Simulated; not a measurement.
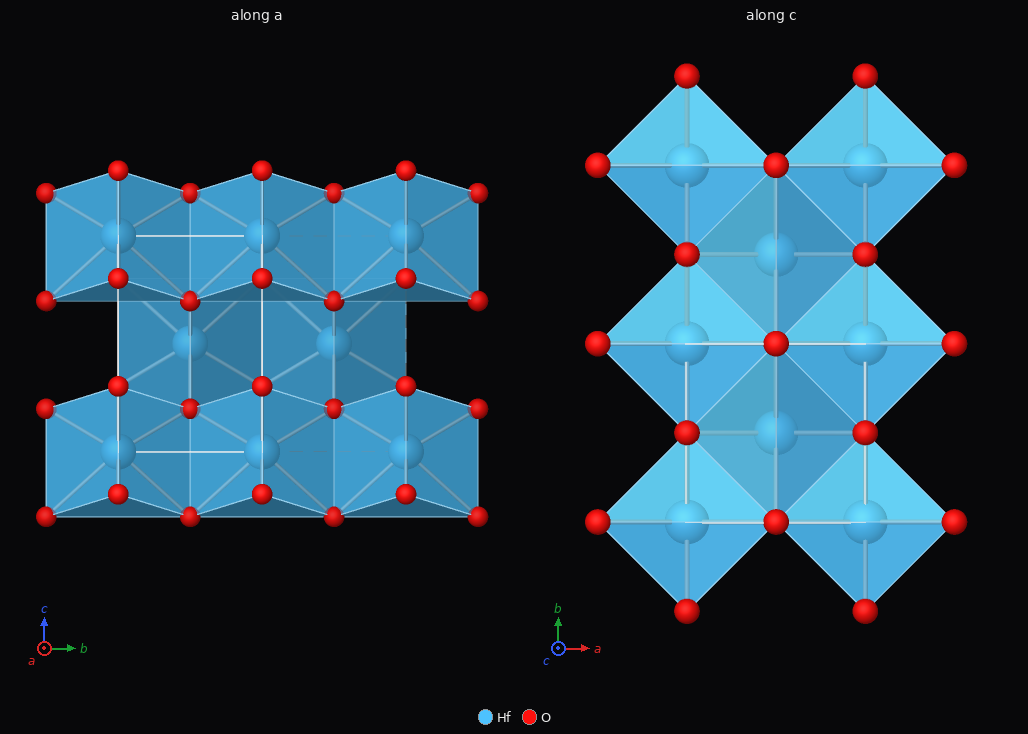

Polyhedral drawing of the structure, looking along the a axis and along the c axis. A 1×2×1 array of cells is drawn; the simulation cell has the solid edges. Some neighbours outside the box are added.

Input deck:
```yaml
crystal:
  lattice:
    - [3.5051588118, 0.0, 0.0]
    - [0.0, 3.5051588118, 0.0]
    - [0.0, 0.0, 5.2561842798]
  atoms:
    - { symbol: Hf, position: [0.5, 0.5, 0.5] }
    - { symbol: Hf, position: [0.0, 0.0, 0.0] }
    - { symbol: O, position: [0.0, 0.5, 0.6977831959] }
    - { symbol: O, position: [0.5, 0.0, 0.8022168041] }
    - { symbol: O, position: [0.5, 0.0, 0.3022168041] }
    - { symbol: O, position: [0.0, 0.5, 0.1977831959] }
kpoints:
  mp_grid: { grid: [8, 8, 6] }
  band_path:
    path:
      - [0.0, 0.0, 0.0]
      - [0.0, 0.5, 0.0]
      - [0.5, 0.5, 0.0]
      - [0.0, 0.0, 0.5]
      - [0.0, 0.5, 0.5]
      - [0.5, 0.5, 0.5]
    npoints: 1
hamiltonian:
  xc: pbe
scf:
  occupations: { method: fermi_dirac, width: 0.02 }
  n_extra_bands: 5
output:
  forces: true
  stress: true
  eigenvalues: true
```
Run as:
```sh
dft run input.yaml --threads 2 --pin off --max-ram 29491MiB --backend cpu --events-out ev --progress --plain --runs-dir out
```

Method used: DFT, PBE, plane waves, PAW. It ran with plane waves up to 420 eV, an 8×8×6 grid in reciprocal space, Fermi-Dirac smearing of 0.02 eV, no spin polarisation.

Q: Is it conducting or gapped at this level?

A: An insulator at this level, with a gap of 4.73 eV, indirect; the smallest direct gap is 4.80 eV.

Q: How far is the cell from zero pressure?

A: The computed pressure is 14.5 GPa (compressed: it would expand). The stress isn't hydrostatic: its largest component is 18.7 GPa.

The initial geometry was a structure listed in the Materials Project. The cell was then strained or its atoms displaced on purpose. A calculation with the program used it as input.

At this level of theory the cell isn't at rest (compressed, at 15 GPa), so its distances can differ from those at equilibrium, the more so the softer the solid.

Time and hardware: the PBE single point behind this (6 atoms in its input) needed 3.7 s of wall time on 2 threads of AMD EPYC 7R13 (Zen 3), with a peak memory of 0.55 GiB. The host was shared, and the program was a development build.
